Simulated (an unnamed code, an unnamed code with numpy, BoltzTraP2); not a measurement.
**ZnS: polar coupling, polarons and model mobilities**

Aim: how strongly do carriers in ZnS couple to the lattice, and what mobility can be expected?

Method: DFT PBEsol, scalar-relativistic, plane waves, PAW, in the unnamed code.

**Measured values to reproduce.**

For ZnS, zincblende (literature value, sample not described, 19 K), “Electronic, vibrational, and thermodynamic properties of ZnS (zincblende and rocksalt structure)” (2009, arxiv:0911.5022) quotes earlier work: band gap (direct gap E0 at Gamma) 3.85 eV [literature value at 19 K; includes electron-phonon renormalization, which the paper puts …].

The database entry behind the starting cell differs from later determinations by our own check (about 0.1 % short), so it need not match the best structure at ambient conditions.

### 1. Set-up

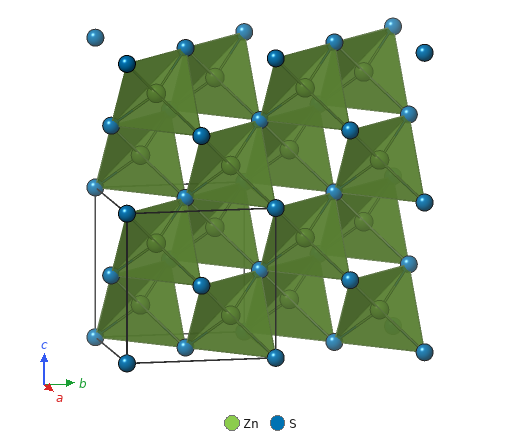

The cell as given, slightly off an axis (zinc green, sulfur blue). 1×2×2 cells are drawn. This picture shows the conventional cell, with its axes. Bonds to atoms that aren't drawn are left out. Some periodic images of atoms are drawn too.

Structure file:

```cif
data_structure
_symmetry_space_group_name_H-M 'P 1'
_symmetry_Int_Tables_number 1
_cell_length_a 3.8212
_cell_length_b 3.8212
_cell_length_c 3.8212
_cell_angle_alpha 60.000
_cell_angle_beta 60.000
_cell_angle_gamma 60.000
_cell_volume 39.45
loop_
_atom_site_label
_atom_site_type_symbol
_atom_site_fract_x
_atom_site_fract_y
_atom_site_fract_z
_atom_site_occupancy
Zn1 Zn 0.75000 0.75000 0.75000 1
S2 S 0.00000 0.00000 0.00000 1
```

### 2. Run at the given cell

The cell keeps its given size, so that the results do not carry the functional's error in volume. Symmetry or small forces leave the ions in place.

input.yaml reads:

```yaml
crystal:
  lattice:
    - [0.0, 2.702, 2.702]
    - [2.702, 0.0, 2.702]
    - [2.702, 2.702, 0.0]
  atoms:
    - { symbol: Zn, position: [0.75, 0.75, 0.75] }
    - { symbol: S, position: [0.0, 0.0, 0.0] }
kpoints:
  mp_grid: { grid: [10, 10, 10] }
hamiltonian:
  xc: pbesol
scf:
  occupations: { method: gaussian, width: 0.02 }
output:
  forces: true
  stress: true
  eigenvalues: true
  populations: true
```

Run with:

```
> dft run input.yaml --threads 4 --pin off --max-ram 9216MiB --backend cpu --events-out ev --progress --plain --runs-dir out
```

Numbers of over 12 decimals in the logs are rounded to 6 here.

Output:

```text
Engine: dft, x86_64-unknown-linux-gnu
Pseudopotentials: kind: paw
Pseudopotential: Zn, paw, valence charge 12, recommended cutoff 420 eV (normal), Zn.paw
Pseudopotential: S, paw, valence charge 6, recommended cutoff 420 eV (normal), S.paw
Functional definition: PBEsol
  exchange = pbesol_x
  correlation = pbesol_c
Crystal: 2 atoms, lattice volume = 39.454 Å³
[...]
k-point 1: bands = [... 5 lower, -0.1895, 4.8720, 5.5876, 5.5876, 8.2896, 11.8636, 12.1317, 12.1317]
  k-point 2: bands = [... 5 lower, -0.1897, 3.5011, 5.3482, 5.3482, 8.9447, 12.0839, 12.4715, 12.4715]
  k-point 46: bands = [... 5 lower, 0.1977, 1.0532, 2.9359, 2.9742, 10.8423, 11.3416, 13.9074, 14.0858]
--- Löwdin populations: 2 sites ---
  site symbol       q [e]
     0     Zn     10.7310
     1      S      7.0645
  spilling = 0.011358 (of n_electrons = 18.000000)
[key lines of the parts left out:]
SCF converged after 6 iterations
Free energy (F): -4167.433970 eV
Fermi energy:    6.672667 eV
P = ⅓ Tr σ = -1.9726 GPa (-19.726 kbar)
```

It took 0.93 s on 4 threads of Intel Xeon Platinum 8375C at 2.90GHz (Ice Lake), shared host; peak memory 0.39 GiB.

Numbers from this step:

```
free energy                         : -4167.4340 eV
pressure                            : -1.973 GPa
energy per atom                     : -2083.7170 eV
volume per atom                     : 19.73 Å³
VBM k                               : 0, 0, 0
CBM k                               : 0, 0, 0
gap on the ground-state mesh        : 1.972 eV
direct gap on the ground-state mesh : 1.972 eV
```

At this level the gap is 1.97 eV on the k-mesh of the self-consistent run, which can miss the band edges.

### 3. Curvature at the band edges

Central differences along 13 directions give the curvature at each extremum. Two step lengths are used, which the caption names.

input.yaml, the sections that differ from step 2:

```yaml
scf:
  occupations: { method: gaussian, width: 0.01 }
  n_extra_bands: 8
output:
  eigenvalues: true
  eigenstates:
    kpoints:
      - [0.0, 0.0, 0.0]
      - [0.0, 0.003440293, 0.003440293]
      - [0.003440293, 0.0, 0.003440293]
      - [0.003440293, 0.003440293, 0.0]
      - [0.002432655, 0.002432655, 0.004865309]
      - [-0.002432655, 0.002432655, 0.0]
      - [0.002432655, 0.004865309, 0.002432655]
      - [-0.002432655, 0.0, 0.002432655]
      [... 98 more points cut here ...]
checkpoint:
  read: start.run
  write: ck
  compress: false
  write_wavefunctions: false
  write_every: 100000
# crystal, kpoints, hamiltonian: as in step 2
```

Output:

```text
Warning: checkpoint.read: basis.xc_grid differs: saved 2, current 1 (points along each axis for each point of the dense box; where the key is left out runs that use forces, runs that use the stress, dielectric runs by a finite field, finite-displacement phonons, runs of phonons.displacement_patterns under a GGA or a meta-GGA, phonons by method: dfpt, dielectric runs by the response, runs on support functions, runs on [...]
[...]
--- Band table (eV; the first three rows and the last of 47) ---
  k-point 0: bands = [... 5 lower, -0.1883, 5.6863, 5.6863, 5.6863, 7.6587, 11.9603, 11.9603, 11.9603, ... 4 higher]
  k-point 1: bands = [... 5 lower, -0.1897, 4.8720, 5.5875, 5.5875, 8.2895, 11.8635, 12.1317, 12.1317, ... 4 higher]
  k-point 2: bands = [... 5 lower, -0.1898, 3.5011, 5.3481, 5.3481, 8.9447, 12.0838, 12.4715, 12.4715, ... 4 higher]
  k-point 46: bands = [... 5 lower, 0.1976, 1.0531, 2.9359, 2.9742, 10.8423, 11.3416, 13.9074, 14.0858, ... 4 higher]
[key lines of the parts left out:]
SCF converged after 2 iterations
Free energy (F): -4167.434003 eV
Fermi energy:    6.672541 eV
```

Elapsed: 1.6 s, on 4 threads; peak memory 0.38 GiB.

This step gave:

```
gap                             : 1.972 eV
least direct gap at the extrema : 1.972 eV
```

Principal masses from central differences at 0.008 and 0.03 1/Å; none where several bands meet, where no mass tensor could be fitted or where the gap at the point is too small for a parabola. Band extrema:

```csv
band,point,k1,k2,k3,valleys in the zone,degeneracy,E - E_VBM (eV),direct gap there (eV),m1 (m_e),m2 (m_e),m3 (m_e),DOS mass of one valley (m_e),conductivity mass (m_e),non-parabolicity (1/eV)
conduction,Γ,0,0,0,1,1,1.972,1.972,0.162,0.162,0.162,0.162,0.162,-
valence,Γ,0,0,0,1,3,0,1.972,-,-,-,-,-,-
```

The refined gap is 1.972 eV, within a few meV of the value on the ground-state mesh. The valence top is threefold here, which spin–orbit coupling would split.

### 4. Deformation potentials

Levels of different cells share no zero. Differences between bands need none; single edges are taken against the potential at the nuclei.

This step: DFT PBEsol, scalar-relativistic, plane waves, PAW (unnamed code with numpy post-processing).

This step gave:

```yaml
bulk_modulus: 70.1 GPa
conduction_volume_potential: -7.292 eV, from the electrostatic potential at the nuclei
valence_volume_potential: -3.048 eV, from the electrostatic potential at the nuclei
c11: 98.9 GPa
c12: 55.7 GPa
c44: 47.8 GPa
shear_deformation_potential_b: -1.187 eV (Bir-Pikus, valence band at Γ)
shear_deformation_potential_d: -2.999 eV (Bir-Pikus, valence band at Γ)
effective_acoustic_potentials: 7.29, 5.32 eV, electrons and holes, as the scattering model takes them: the volume part, with a shear part where a uniaxial potential or b and d were obtained; below cubic symmetry the r.m.s. over the strain directions that were run, each counted once
volume_deformation_potential_of_the_gap: -4.244 eV, dE_gap/dlnV
pressure_coefficient_of_the_gap: 60.5 meV/GPa
```

Central differences at +-0.005; hydro per unit volume strain; trig: xy = yz = xz; mean over a degenerate set; potential at the nuclei: smooth potential under a Gaussian of 0.2 Å, mean over atoms; neither reference gives absolute potentials. Deformation, by row:

```csv
strain,band,point,kx (Å⁻¹),ky (Å⁻¹),kz (Å⁻¹),"dE/d(strain), from the electrostatic potential at the nuclei (eV)",the same from the deepest semicore band (eV),lowest branch less the mean (eV),highest branch less the mean (eV)
hydro,conduction,Γ,0,0,0,-7.292,-,-,-
hydro,valence,Γ,0,0,0,-3.048,-,0,0
zz,conduction,Γ,0,0,0,-7.298,-,-,-
zz,valence,Γ,0,0,0,-3.054,-,-2.375,1.187
trig,conduction,Γ,0,0,0,-0.033,-,-,-
trig,valence,Γ,0,0,0,0.002,-,-10.39,5.194
```

One per cent more volume, by uniform scaling, moves the gap of 1.97 eV by -42 meV.

### 5. Zone-centre phonons and dielectric response

The response to fields and displacements at Γ gives ε∞, the Born charges and the optical modes.

This step: DFT PBEsol, scalar-relativistic, plane waves, PAW (unnamed code).

input.yaml, the sections that differ from step 3:

```yaml
scf:
  occupations: { method: fixed }
output:
  eigenvalues: true
phonons:
  method: dfpt
  dielectric: true
  rigid_motions: translations
# crystal, kpoints, hamiltonian: as in step 3
# checkpoint: removed
```

Output:

```text
[...]
Crystal: 2 atoms, lattice volume = 39.454 Å³
Basis set: ecut = 420 eV, 749 PW (Γ), exchange–correlation on 54×54×54 points (8 copies of the dense FFT grid, shifted against one another)
Bands: 13, of which v1, the nominal top of the filled ones, is band 9 counted from 1 (8 counted from 0)
Symmetry: 24 space group operations
k-points: 171 of 1000 (irreducible under 4 space group operations, time reversal used)
[...]
optical modes at Γ + LO–TO along q̂ = [1.0000, 0.0000, 0.0000]:
      ω (cm⁻¹)  modes    IR ((D/Å)²/amu)
[...]
optical modes at Γ + LO–TO along q̂ = [0.0000, 1.0000, 0.0000]:
      ω (cm⁻¹)  modes    IR ((D/Å)²/amu)
        265.95      2             8.4404
        328.75      1             4.2202
  optical modes at Γ + LO–TO along q̂ = [0.0000, 0.0000, 1.0000]:
      ω (cm⁻¹)  modes    IR ((D/Å)²/amu)
        265.95      2             8.4404
        328.75      1             4.2202
[key lines of the parts left out:]
SCF converged after 7 iterations
Free energy (F): -4167.433970 eV
Fermi energy:    5.686335 eV
```

Wall time 15 s (4 threads); peak memory 0.7 GiB.

Numbers from this step:

| Property | Result |
| --- | --- |
| Γ frequencies | 0, 0, 0, 265.9, 265.9, 265.9 cm⁻¹ (negative: imaginary), no LO-TO term |
| point group | -43m |

ε∞:

```
6.11 0.00 0.00
0.00 6.11 0.00
0.00 0.00 6.11
```

ε₀ (ions relaxed, fixed cell):

```
9.33 0.00 0.00
0.00 9.33 0.00
0.00 0.00 9.33
```

Born charge (rows field, columns displacement) (e), principal values of the symmetric part by kind of site:

```csv
atom,atoms with these values,low,middle,high,mean
Zn1,1,1.98,1.98,1.98,1.98
S2,1,-1.98,-1.98,-1.98,-1.98
```

In full for S2:

```
-1.98  0.00  0.00
 0.00 -1.98  0.00
 0.00  0.00 -1.98
```

Transverse modes. Infrared lines, with heights relative to the strongest:

```csv
position (cm⁻¹),label,"IR intensity ((D/A)^2/amu), degenerate modes summed, relative"
266,T2,100
```

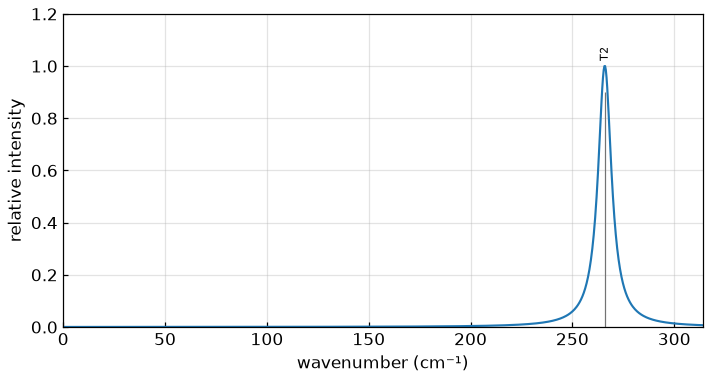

The infrared spectrum, broadened with Lorentzians of width 8 cm⁻¹; bars mark the lines.

No LO-TO term; unit eigenvectors of the mass-weighted matrix. Modes at Γ, with each element's share of the kinetic energy:

```csv
mode,frequency (cm⁻¹),symmetry,Zn %,S %
1,0.0,T2,67,33
2,0.0,T2,67,33
3,0.0,T2,67,33
4,265.9,T2,33,67
5,265.9,T2,33,67
6,265.9,T2,33,67
```

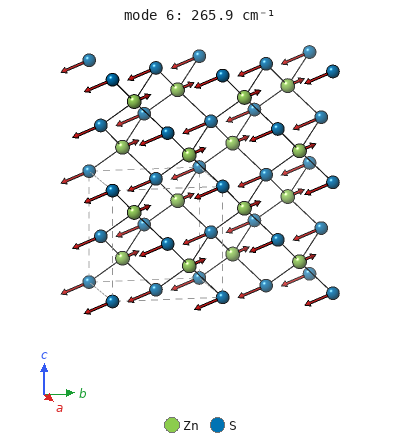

Displacement patterns of mode 6 at Γ; arrows are exaggerated. Bonds to atoms that aren't drawn are left out. 1×2×2 conventional cells are drawn. Some periodic images of atoms are drawn too.

The ions raise the dielectric constant from 6.11 to 9.33, as means over the axes. At Γ itself the modes leave out the LO-TO term; with it the longitudinal polar modes lie above their transverse partners.

### 6. Models fed with these numbers

The masses and dielectric data now enter closed formulas: Feynman's polaron for polar coupling, and, with the potentials and the stiffness, relaxation times for acoustic, polar and impurity scattering.

This step: DFT PBEsol, scalar-relativistic, plane waves, PAW (unnamed code with numpy post-processing).

This step gave:

* electron hydrogenic level: 25.2 meV, effective-mass donor or acceptor, conductivity mass and static constant
* electron bohr radius: 30.6 Å
* Fröhlich estimate of the gap shift: -59.6 meV, zero-point, weak-coupling estimate

Parabolic valleys; elastic rates added, polar scattering with in-scattering (Rode's ladder). Electrons at 300 K, model:

```csv
n = N_ionised (cm^-3),mobility (cm²/Vs),|S| (uV/K),conductivity (S/cm),power factor (uW/cm K²)
1.00e15,709,811,0.114,0.0747
1.00e16,676,616,1.08,0.41
1.00e17,558,430,8.94,1.65
1.00e18,393,257,62.9,4.16
1.00e19,320,109,512,6.09
1.00e20,279,30,4470,3.97
```

Parabolic valleys; elastic rates added, polar scattering with in-scattering (Rode's ladder). Holes at 300 K, model:

```csv
n = N_ionised (cm^-3),mobility (cm²/Vs),|S| (uV/K),conductivity (S/cm),power factor (uW/cm K²)
1.00e15,54.1,1144,0.00866,0.0113
1.00e16,53.5,946,0.0857,0.0768
1.00e17,50.5,752,0.809,0.457
1.00e18,41.1,567,6.58,2.11
1.00e19,30,385,48.1,7.12
1.00e20,26.8,193,429,16
```

Isotropic Froehlich model, one effective LO mode; binding, v, w, mass and radius near 0 K, while the mobility takes v and w at 300 K. Polarons, by row:

```csv
carrier,Froehlich alpha,alpha hw (meV),Feynman binding energy (meV),v,w,model mass v²/w² (band masses),radius (Å),Hellwarth mobility at 300 K (cm²/Vs)
electron,0.415,16.9,17.1,2.99,2.89,1.07,95.7,521
hole,1.05,42.7,43.5,3.06,2.81,1.19,23.6,39.6
```

300 K, model. Table of mobility by carriers; values in cm²/Vs:

```csv
carriers (cm^-3),"electron, mobility","hole, mobility"
1.0e15,709,54.1
1.0e16,676,53.5
1.0e17,558,50.5
1.0e18,393,41.1
1.0e19,320,30
1.0e20,279,26.8
```

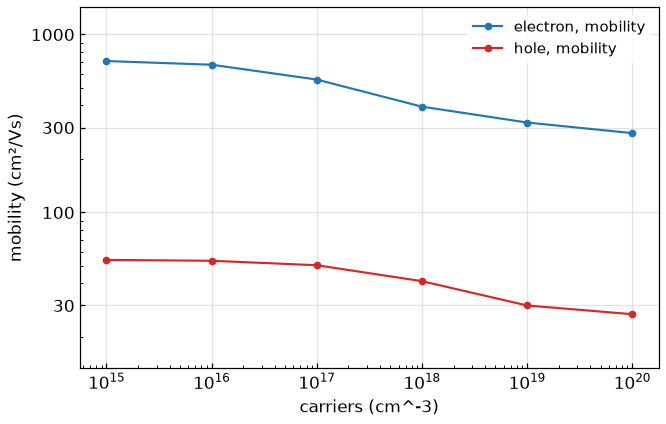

Mobility against carriers.

Models at n = N_ionised = 1e16 cm^-3; no intervalley or optical deformation scattering. The electron mobility by temperature; values in cm²/Vs:

```csv
temperature (K),Hellwarth polaron,acoustic,polar optical,impurity,total
100,6080,67400,27300,16300,6720
150,1720,36800,4970,25300,3010
200,943,23900,1980,35000,1530
300,521,13000,761,56200,676
400,384,8470,478,79500,439
500,316,6060,367,1.0e5,339
700,246,3660,275,1.6e5,251
```

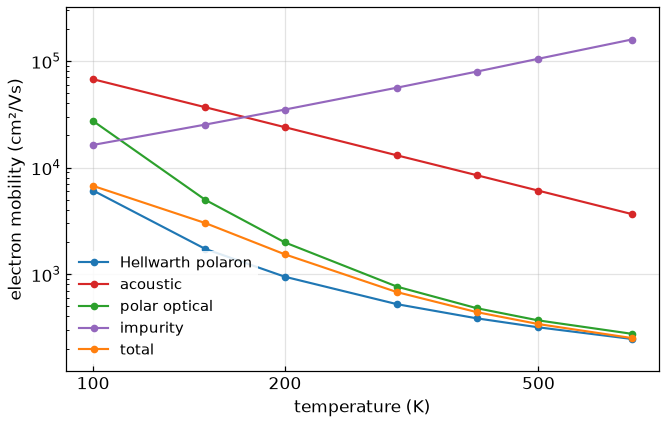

Electron mobility, plotted against temperature.

Models at n = N_ionised = 1e16 cm^-3; no intervalley or optical deformation scattering. Table of hole mobility by temperature; values in cm²/Vs:

```csv
temperature (K),Hellwarth polaron,acoustic,polar optical,impurity,total
100,458,1730,2370,6280,691
150,130,943,431,10200,257
200,71.1,613,171,14500,125
300,39.6,333,65.7,24100,53.5
400,29.4,217,41.3,34700,34.1
500,24.4,155,31.7,46300,25.8
700,19.3,93.6,23.7,71500,18.3
```

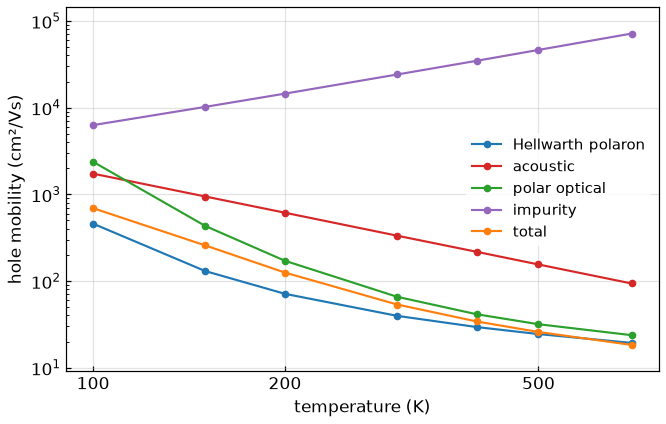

Hole mobility against temperature.

Formulas: α = (e²/4πε₀ħ)(1/ε∞ − 1/ε₀)√(m/2ħω) with the density-of-states mass of one valley; Feynman's variational v and w at temperature (Ōsaka), with Hellwarth's mobility on the conductivity mass; acoustic rate ∝ D² kT g(E)/C; Brooks–Herring impurities; elastic rates added at each energy, and the polar term solved with its in-scattering on Rode's ladder of energies E ± ħω; hydrogenic level 13.6 eV · m/ε₀² on the conductivity mass. The relaxation-time rows were computed again from the same inputs, since a first pass had left out the in-scattering and read low.

The models took:

| Quantity | Value |
| --- | --- |
| masses from | DFT PBEsol, scalar-relativistic, plane waves, PAW  |
| coupling from | DFT PBEsol, scalar-relativistic, plane waves, PAW  |
| ε∞ | 6.109  |
| ε static | 9.334  |
| LO energy | 40.76 meV, effective (Hellwarth-Biaggio B) |
| longitudinal modulus | 119.8 GPa |
| potential reference | electrostatic potential at the nuclei  |
| electron DOS mass | 0.162 m_e, one valley and band |
| electron conductivity mass | 0.162 m_e |
| electron valleys or bands | 1  |
| electron deformation potential | 7.29 eV (0.5 at least) |
| hole DOS mass | 1.03 m_e, one valley and band |
| hole conductivity mass | 0.742 m_e |
| hole valleys or bands | 3  |
| hole deformation potential | 5.32 eV (0.5 at least) |

### 7. Results

| Quantity | Value |
| --- | --- |
| electron polaron | α = 0.415, binding 17.1 meV, Hellwarth mobility (polar modes) 521 cm²/Vs at 300 K |
| hole polaron | α = 1.05, binding 43.5 meV, Hellwarth mobility (polar modes) 39.6 cm²/Vs at 300 K |
| electron mobility, model, 300 K, 1e17 cm⁻³ | 558 cm²/Vs |
| hole mobility, model, 300 K, 1e17 cm⁻³ | 50.5 cm²/Vs |
| electron hydrogenic level | 25.2 meV, effective-mass donor or acceptor, conductivity mass and static constant |
| electron bohr radius | 30.6 Å |
| Fröhlich estimate of the gap shift | -59.6 meV, zero-point, weak-coupling estimate |

What this shows: The relaxation-time mobilities include in-scattering, computed again from the inputs after a first pass without it. The electron couples weakly to the polar modes (α under 1), and a band picture holds. The hole couples with intermediate strength, and forms a large polaron of raised mass. The continuum model cannot tell whether a carrier traps itself on a few atoms, as holes do in many halides and oxides. Two models stand side by side: the polaron model dresses the carrier and counts polar modes alone, while the relaxation-time model keeps the bare mass and adds acoustic and impurity scattering, so their mobilities need not agree. Hellwarth's formula also reads low where kT is well under the phonon energy, by about 3kT/2ħω. For electrons at 300 K and 1e16 cm⁻³ the polar optical scattering limits the model's mobility. For holes at 300 K and 1e16 cm⁻³ the polar optical scattering limits the model's mobility. These are closed-form models on parabolic, isotropic bands, good for trends. They leave out intervalley, optical deformation and piezoelectric scattering, so where polar coupling is weak the mobilities can be several times too high, for holes up to ten times. Semilocal functionals usually give gaps that are too small, and light masses that are too light along with them. The cell is held at the given size, where this functional leaves a pressure of -2.0 GPa; gaps, masses and elastic constants belong to that cell. Without spin–orbit coupling the valence top is threefold; the coupling would split off one band and change the heavy-hole masses.

Computed beside measured:

| quantity | measured | PBEsol |
| --- | --- | --- |
| band gap (direct gap) (eV) | 3.85 | 1.97 (-1.88 eV) |

Measured values from arxiv:0911.5022 (2009).

**Verdict.** The band gap is off by -1.88 eV: a clear miss. Local and semilocal functionals usually give gaps below the measured ones. Zero-point and thermal motion shift the measured gap.

[Launcher and loader lines and one remark on files are left out of these logs.]

[Logs are printed without paths, hosts, clocks, repeated set-up lines and the standing remarks that a program may print on its own settings, such as how far it seeks lower states.]

[Hosts, paths, dates, database ids (printed as entryN), source tags and the programs' standing remarks are cut or masked in the printed files.]
